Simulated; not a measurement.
# Spin waves in GdNi₂

GdNi₂ in the cubic space group Fd3̄m, a = 7.146 Å. Magnons computed with PBEsol with a Hubbard term (U − J = 6.0 eV on Gd, a chosen value on which the result depends), from exchange couplings between the atomic moments.

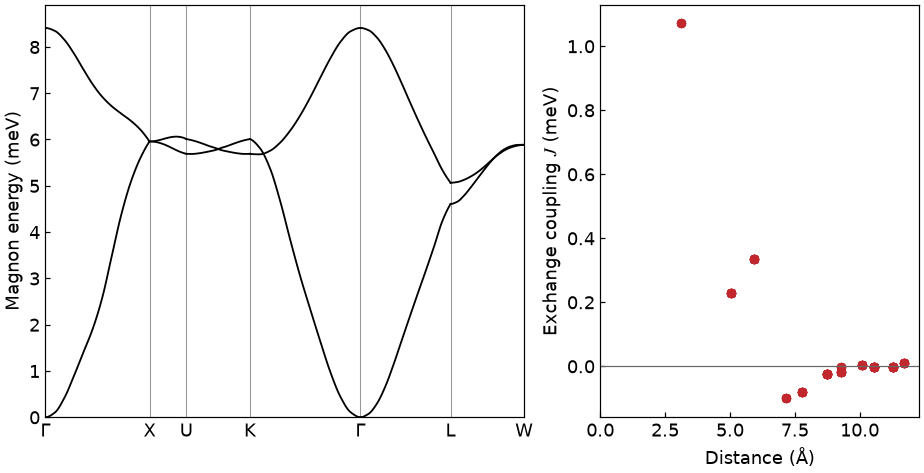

The order computed is ferromagnetic, with moments of 7.11 μB on Gd. It is the lowest of the few orders that were tried for this material, which needn't be the order found in nature. Two branches, one for each magnetic atom of the cell, reach up to 8.4 meV, at Γ. From Γ towards X the lowest branch starts as the square of the wavevector, as it should in a ferromagnet; the stiffness in that direction is about 16 meV Å². The right-hand panel shows the strongest couplings. The largest, 1.1 meV between Gd atoms 3.09 Å apart, favours parallel moments. Energies are minus the sum of J e·e′ over all pairs, each counted twice, with unit vectors e. The calculation is adiabatic: no gap from magnetic anisotropy, and no damping, which in a metal can wash out the upper branches.

Whether GdNi₂ takes this structure at room conditions isn't tested here.

Measured cost: 30 min on 4 threads of Arm Neoverse V2, shared host (SCF, exchange couplings and bands, from a saved state, PBEsol+U, spin-polarised, GdNi2, 6 atoms, k-mesh 10×10×10, cutoff 420 eV). The earlier runs whose files it reads are not counted.
